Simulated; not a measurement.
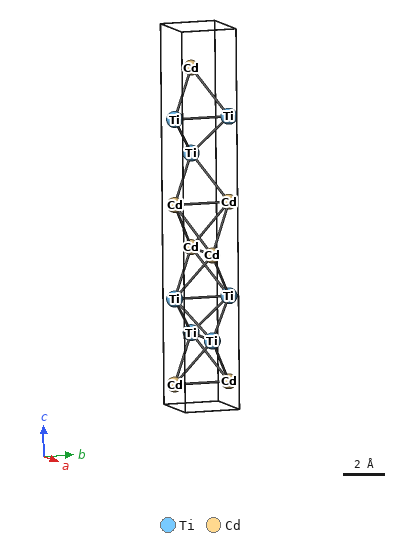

Fig. 1: The structure as given in the input (ball-and-stick view of the cell of the calculation, set on other vectors, seen slightly off an axis).

## Run report: TiCd, single-point calculation

The run: single-point calculation of TiCd (8 atoms in the cell). Method and program: DFT PBEsol, scalar-relativistic, plane waves, PAW, no spin polarisation.

The structure derives from an entry of the Crystallography Open Database. Figures and captions count atoms from 1; the log counts them from 0 in places.

### Input
```yaml
crystal:
  lattice:
    - [-2.8573410828, 0.0, 0.0]
    - [0.0, -2.8573410828, 0.0]
    - [0.0, -0.4762235138, 18.8169154588]
  atoms:
    - { symbol: Ti, position: [0.0, 0.3729882432, 0.7620705407] }
    - { symbol: Ti, position: [0.0, 0.4518929371, 0.2886423771] }
    - { symbol: Ti, position: [0.5, -0.109702325, 0.65821395] }
    - { symbol: Ti, position: [0.5, -0.0307976311, 0.1847857864] }
    - { symbol: Cd, position: [1.0, 0.4105668131, 0.5365991216] }
    - { symbol: Cd, position: [1.0, 0.489471507, 0.063170958] }
    - { symbol: Cd, position: [0.5, 0.8527191052, 0.8836853691] }
    - { symbol: Cd, position: [0.5, 0.9316237991, 0.4102572055] }
basis:
  ecutwfc: 520.0
kpoints:
  mp_grid: { grid: [13, 13, 3] }
hamiltonian:
  xc: pbesol
  pseudopotentials: { kind: paw }
scf:
  occupations: { method: gaussian, width: 0.15 }
output:
  forces: true
  stress: true
  eigenvalues: true
  write_density: true
  write_potential: true
  elf: true
  volumetric_format: npy
```

Run on 4 threads of Arm Neoverse N1, 98 GiB of memory available, shared host.

Launched with:
```bash
dft run input.yaml --threads 4 --pin off --max-ram 8192MiB --backend cpu --events-out ev --progress --plain --runs-dir out
```

### What the program printed
```
Engine: dft, aarch64-unknown-linux-gnu
Pseudopotentials: kind: paw
Pseudopotential: Ti, paw, valence charge 12, recommended cutoff 420 eV (normal), Ti.paw
Pseudopotential: Cd, paw, valence charge 20, recommended cutoff 420 eV (normal), Cd.paw
Functional definition: PBEsol
  exchange = pbesol_x
  correlation = pbesol_c
Crystal: 8 atoms, lattice volume = 153.629 Å³
Basis set: ecut = 520 eV, 4157 PW (Γ), exchange–correlation on 48×48×288 points (8 copies of the dense FFT grid, shifted against one another)
Bands: 77, of which v1, the nominal top of the filled ones, is band 64 counted from 1 (63 counted from 0)
Symmetry: 4 space group operations
Space group: P21/m (ITA 11), of the structure as read, at distance tolerance 5.4e-5 Å
k-points: 140 of 507
Non-local potential: Ti, projectors of the file, l = 0: 3, l = 1: 2, l = 2: 3, l = 3: 1
Non-local potential: Cd, projectors of the file, l = 0: 3, l = 1: 2, l = 2: 2, l = 3: 1
PAW form: soft (Blöchl's): semilocal exchange-correlation on the pseudo side does not see the compensation charge
PAW frozen core: Ti, regenerated for the run's functional, and the local potential with it (the file was generated under x = pbe(κ = 0.804, μ = 0.2195149727645171), c = pbe(β = 0.06672455060314922))
PAW frozen core: Cd, regenerated for the run's functional, and the local potential with it (the file was generated under x = pbe(κ = 0.804, μ = 0.2195149727645171), c = pbe(β = 0.06672455060314922))
PAW one-centre angular grid: Ti, 590 points (default); XC on 64 Gauss nodes
PAW one-centre angular grid: Cd, 590 points (default); XC on 64 Gauss nodes
Initial density: superposition of atomic densities (neutral atoms: chi_scale 0, normalization atom), corrected by the library's trained network
Initial wavefunctions: pseudopotential atomic-orbital guess
Functional: x = pbesol(κ = 0.804, μ = 0.12345679012345678), c = pbesol(β = 0.046)
SCF iter   1: F=—  HF=-42632.196149 eV  |F-HF|=—  |Δ(HF+E_count)|=         —  Δρ=8.71e-3  dr2=2.57e-1  ethr=1.77e-3  ⟨swp⟩=4.8  Hψ=32572  notcnv=0
preconditioner: auto → Kerker (q_TF=auto, 2.647 Å⁻¹)  [metal: Δε(μ)=0.011 eV  Ē_g=7.907 eV  σ=0.150 eV  W_gap=0.04  n_scr=50 (ndim 8)  ℏωp=24.0 eV  f_vac=0.000  D(μ)=5.14/eV (n_scr^D=42)]
SCF iter   2: F=—  HF=-42632.170360 eV  |F-HF|=—  |Δ(HF+E_count)|=   2.58e-2  Δρ=3.80e-3  dr2=1.09e-1  ethr=2.01e-4  ⟨swp⟩=1.0  Hψ=12460  notcnv=0
SCF iter   3: F=—  HF=-42632.163263 eV  |F-HF|=—  |Δ(HF+E_count)|=   7.10e-3  Δρ=8.98e-4  dr2=2.39e-2  ethr=8.52e-5  ⟨swp⟩=1.2  Hψ=10418  notcnv=0
SCF iter   4: F=—  HF=-42632.162334 eV  |F-HF|=—  |Δ(HF+E_count)|=   9.28e-4  Δρ=3.87e-4  dr2=5.08e-3  ethr=1.87e-5  ⟨swp⟩=1.0  Hψ=10384  notcnv=0
SCF iter   5: F=—  HF=-42632.162103 eV  |F-HF|=—  |Δ(HF+E_count)|=   2.32e-4  Δρ=2.17e-4  dr2=7.44e-4  ethr=3.97e-6  ⟨swp⟩=1.3  Hψ=10454  notcnv=0
SCF iter   6: F=—  HF=-42632.162073 eV  |F-HF|=—  |Δ(HF+E_count)|=   2.95e-5  Δρ=7.18e-5  dr2=6.41e-5  ethr=5.82e-7  ⟨swp⟩=1.4  Hψ=10485  notcnv=0
SCF iter   7: F=—  HF=-42632.162235 eV  |F-HF|=—  |Δ(HF+E_count)|=   1.62e-4  Δρ=2.02e-5  dr2=1.84e-6  ethr=5.00e-8  ⟨swp⟩=2.0  Hψ=11512  notcnv=0  defer=63
SCF iter   8: F=-42632.162235 eV  HF=-42632.162235 eV  |F-HF|=7.63e-8  |Δ(HF+E_count)|=   8.38e-8  Δρ=4.54e-6  dr2=9.54e-8  ethr=7.81e-11  ⟨swp⟩=10.7  Hψ=66743  notcnv=0
SCF 1 converged in 8 iterations: F = -42632.162235 eV  dr2 = 9.54e-8
  greatest PAW one-centre occupation: 1.000 electrons in one spin orbital (limit 2), on the Cd atom at site 7 (counted from 0), in its partial waves of l = 0
```

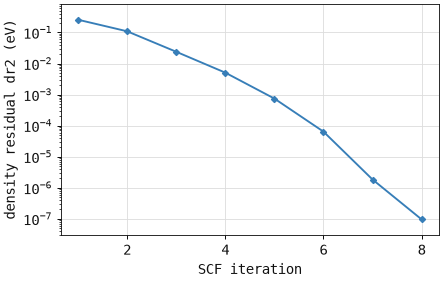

Fig. 2: Convergence of the self-consistent field: density residual dr2 against the SCF iteration. The residual falls at every step.

```
SCF converged after 8 iterations
Free energy (F): -42632.162235 eV
Harris-Foulkes:  -42632.162235 eV  (|F-HF|=7.63e-8)
Internal energy: -42632.101455 eV  (E = F + TS)
E sigma→0 (E₀):  -42632.131845 eV
Entropy (-TS):   -0.060780 eV (-7.598 meV/atom)
Fermi energy:    14.063087 eV
--- Per-component energies (eV) ---
  E_band       = -2204.367866
  E_kinetic    = 3109.677583
  E_local      = -16720.856080  (includes V_loc(G=0)·N_el)
  E_nonlocal   = 176.496338
  E_hartree    = 7716.571115
  E_xc         = -1092.225261
  E_vxc        = -1375.024028  (∫ρ·V_xc dr)
  E_paw        = -20137.386235  (= ΣΔE_a)
  E_vpaw       = -2827.831166  (= ΣTr[D̂ρ^β])
  E_aug_tail   = 0.000233  (compensation charges beyond the density's cutoff)
  E_ewald      = -15686.304524
  E_core_change = 1.925376  (= ΣΔE_core)
  E_smearing   = -0.060780  (= −TS)
  E_closure    = 0.000000  (closes the sum)
  Σ components = -42632.162235   (vs F -42632.162235, Δ=0.00e0)
--- Forces (eV/Å), atoms counted from 1 ---
  atom   1  Ti     0.00000000    -0.01727131     0.05702947
  atom   2  Ti     0.00000000     0.00124387     0.00407039
  atom   3  Ti     0.00000000    -0.00124387    -0.00407039
  atom   4  Ti     0.00000000     0.01727131    -0.05702947
  atom   5  Cd     0.00000000    -0.00044490    -0.02293522
  atom   6  Cd     0.00000000     0.00202564    -0.41211495
  atom   7  Cd     0.00000000    -0.00202564     0.41211495
  atom   8  Cd     0.00000000     0.00044490     0.02293522
  max |Σ_I F_I| component: 5.55e-17 eV/Å
--- Stress (GPa, compression-positive) ---
       -0.764933       0.000000       0.000000
        0.000000      -0.764449       0.171853
        0.000000       0.171854      -2.445135
  P = ⅓ Tr σ = -1.3248 GPa (-13.248 kbar)
--- Band table (eV; the first three rows and the last of 140) ---
  k-point 0: bands = ["-88.7421", "-88.7401", "-88.6780", "-88.6780", "-49.7993", "-49.7974", "-49.7973", "-49.7915", "-49.7914", "-49.7778", "-49.7331", "-49.7329", "-49.7306", "-49.7305", "-49.7299", "-49.7292", "-42.5719", "-42.5719", "-42.4513", "-42.4513", "-19.0727", "-19.0727", "-18.7418", "-18.7418", "-18.7411", "-18.7411", "-18.6682", "-18.6682", "-18.5764", "-18.5764", "-18.5757", "-18.5757", "4.0759", "4.2694", "4.2832", "4.3265", "4.3681", "4.6670", "4.6996", "4.7816", "5.4059", "5.4060", "5.5641", "5.6866", "5.6995", "5.7222", "5.7353", "5.8392", "5.8392", "5.8733", "5.9775", "5.9960", "5.9980", "6.5612", "7.1014", "7.8388", "9.2838", "10.7169", "10.9201", "11.9580", "12.5352", "12.5357", "13.0342", "13.5757", "14.0220", "14.0228", "15.3421", "15.3423", "15.3480", "15.3486", "15.7789", "16.0480", "16.2109", "16.6790", "16.6790", "16.9370", "16.9370"]
  k-point 1: bands = ["-88.7421", "-88.7401", "-88.6780", "-88.6780", "-49.7993", "-49.7974", "-49.7973", "-49.7915", "-49.7914", "-49.7778", "-49.7331", "-49.7329", "-49.7306", "-49.7305", "-49.7299", "-49.7292", "-42.5719", "-42.5719", "-42.4513", "-42.4513", "-19.0727", "-19.0727", "-18.7418", "-18.7418", "-18.7411", "-18.7411", "-18.6682", "-18.6682", "-18.5764", "-18.5764", "-18.5757", "-18.5757", "4.0759", "4.2694", "4.2832", "4.3265", "4.3681", "4.6670", "4.6996", "4.7816", "5.4059", "5.4060", "5.5651", "5.6866", "5.6995", "5.7222", "5.7353", "5.8392", "5.8392", "5.8733", "5.9775", "5.9960", "5.9980", "6.5369", "7.1890", "7.7237", "9.5138", "10.1921", "11.3715", "11.8797", "12.5352", "12.5357", "13.1111", "13.4328", "14.0221", "14.0227", "15.3424", "15.3429", "15.3477", "15.3480", "15.7858", "16.0143", "16.3216", "16.6790", "16.6790", "16.9377", "16.9383"]
  k-point 2: bands = ["-88.7418", "-88.7399", "-88.6778", "-88.6778", "-49.8009", "-49.7994", "-49.7970", "-49.7944", "-49.7912", "-49.7776", "-49.7357", "-49.7357", "-49.7306", "-49.7303", "-49.7302", "-49.7296", "-42.5673", "-42.5673", "-42.4501", "-42.4501", "-19.0685", "-19.0685", "-18.7829", "-18.7829", "-18.7366", "-18.7366", "-18.6526", "-18.6526", "-18.5996", "-18.5996", "-18.5759", "-18.5759", "4.1184", "4.3114", "4.3265", "4.3656", "4.4214", "4.7201", "4.7499", "4.8516", "5.3510", "5.4138", "5.5607", "5.6396", "5.6637", "5.6912", "5.7388", "5.7990", "5.8452", "5.8816", "5.9456", "5.9644", "5.9661", "6.6624", "7.2267", "7.9485", "9.4328", "10.8447", "11.0042", "12.0468", "12.5958", "12.5961", "13.1096", "13.6089", "14.0707", "14.0843", "15.2050", "15.3279", "15.3561", "15.3613", "15.8249", "15.8592", "16.0504", "16.4923", "16.4961", "17.0521", "17.0606"]
  k-point 139: bands = ["-88.7333", "-88.7333", "-88.6702", "-88.6702", "-49.8538", "-49.8538", "-49.8451", "-49.8449", "-49.7866", "-49.7865", "-49.7854", "-49.7854", "-49.7787", "-49.7784", "-49.7211", "-49.7211", "-42.4184", "-42.4184", "-42.4049", "-42.4049", "-19.1589", "-19.1589", "-19.1580", "-19.1580", "-18.8989", "-18.8989", "-18.8878", "-18.8878", "-18.7830", "-18.7830", "-18.7579", "-18.7579", "4.3156", "4.3161", "4.5161", "4.5163", "4.5375", "4.5405", "5.0026", "5.0083", "5.1021", "5.1098", "5.3273", "5.3402", "5.7093", "5.7108", "5.7137", "5.7231", "6.3572", "6.3688", "6.4208", "6.4221", "11.8126", "11.8188", "11.8576", "11.8599", "12.6570", "12.7303", "12.7672", "12.8181", "13.7761", "14.1532", "14.2803", "14.6200", "15.2532", "15.6116", "15.8585", "16.2128", "16.2280", "16.2422", "16.2478", "16.2902", "17.4064", "17.5887", "17.7693", "17.8224", "17.8317"]
```

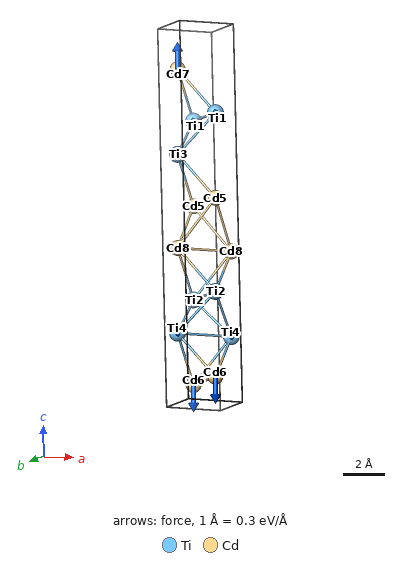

Fig. 3: Forces on the atoms as blue arrows (ball-and-stick view of the cell of the calculation, set on other vectors, seen at an oblique angle; atoms are numbered from 1 in the order of the input); the smallest are left out. The largest act on Cd6, Cd7 (0.41 eV/Å). The geometry is not a stationary point of this energy.

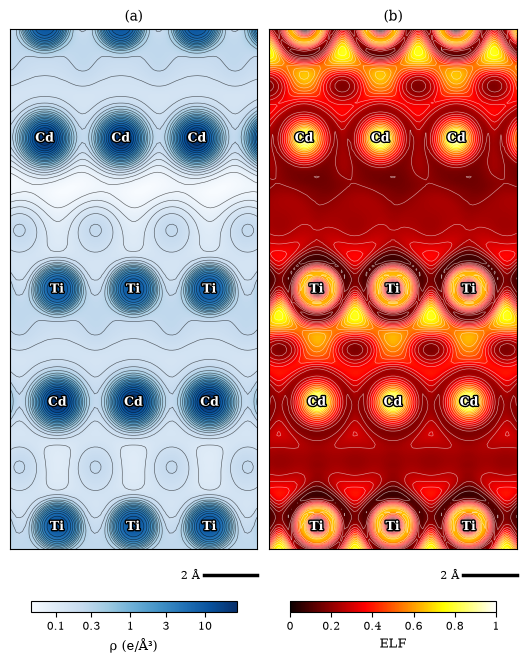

Fig. 4: (a) valence electron density; (b) electron localisation function on the (010) plane of the conventional cell. The section cuts through Ti and Cd sites. Cd–Cd (2.86 Å): ρ is about 0.24 e/Å³ halfway; the ELF is about 0.25 at the midpoint; no localised pair between them. Ti–Ti (2.86 Å): ρ at the midpoint is about 0.2 e/Å³; the ELF is about 0.25 at the midpoint (no shared electron pair). Away from the nuclei the density in this plane falls to 0.05 e/Å³ at its lowest.  The strong features right at Ti and Cd lie inside the PAW spheres (semicore, d or f shells) and say nothing about bonding. In a PAW calculation such maps are meaningful between the atoms, not at the nuclei.

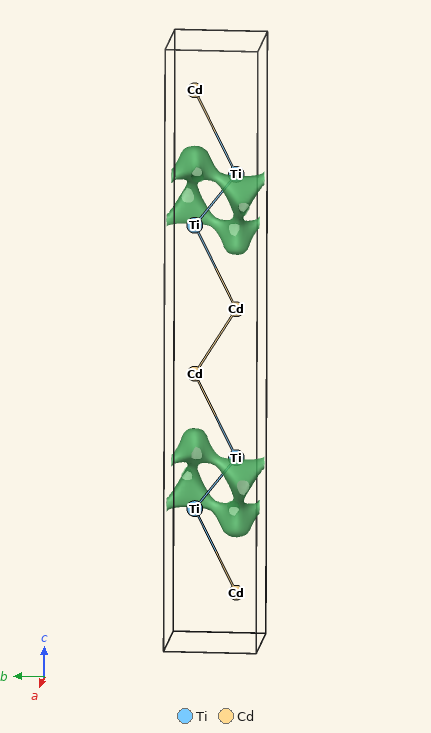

Fig. 5: Isosurface of the electron localisation function at 0.5 (green), seen at an oblique angle. Only the valence region is drawn (cores and ρ < 0.01 e/Å³ removed). Sticks mark near contacts. The outline is the cell set on symmetry axes. The ELF exceeds this value in sheets that run through the cell in two directions, counted in one cell of 8 atoms. Profiles from the grid: Ti–Ti (2.81 Å): the ELF is about 0.25 at the midpoint; no localised pair between them. Cd–Cd (2.86 Å): the ELF is about 0.25 at the midpoint; no localised pair between them.

### Key numbers

- outcome: converged
- space group (tolerance 0.01 Å): P2₁/m (11)
- electrons treated: 128
- free energy: −42632.1622 eV
- Fermi energy: 14.063 eV
- gap on the k-point mesh: none (metallic)
- pressure: −1.32 GPa
- largest force (length of the vector): 0.412 eV/Å
- wall time: 64 s (CPU time 4.2 min)
- peak memory: 1.6 GiB
